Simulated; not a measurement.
# CaF₂: zone-centre modes as displacements

Fluorite (CaF₂), cubic, space group Fm3̄m (No. 225), with a = 5.326 Å. Drawn are two of the zone-centre modes. The arrows give direction and relative size of each atom's displacement. Modes computed with LDA from displaced atoms in supercells that cover a 6 × 6 × 6 mesh of wavevectors (a plane-wave cutoff of 420 eV and 6 × 6 × 6 k-points for the unit cell), at the computed lattice constants.

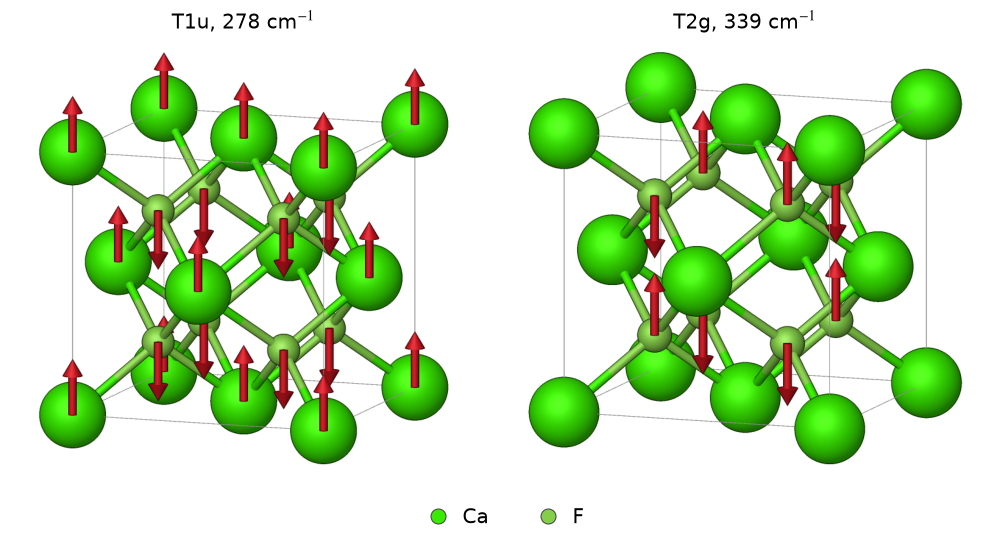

The T1u mode at 278 cm⁻¹ is threefold, so the motion can also point elsewhere; in it F has 51 % of the kinetic energy. It absorbs infrared light. The T2g mode at 339 cm⁻¹ is threefold, so the motion can also point elsewhere; in it the Ca atom stays at rest and the F atoms move. It absorbs no infrared light. For polar vibrations these are the transverse frequencies; the longitudinal partner, which the crystal's own electric field lifts, lies higher.

Run time: 21 min on 16 threads of Arm Neoverse N1, shared host (finite-displacement phonons and thermal conductivity, LDA, CaF2, 3 atoms in the unit cell, k-mesh 6×6×6, cutoff 420 eV, q-mesh 6×6×6, third-order supercell 3×3×3, dense mesh 21×21×21).
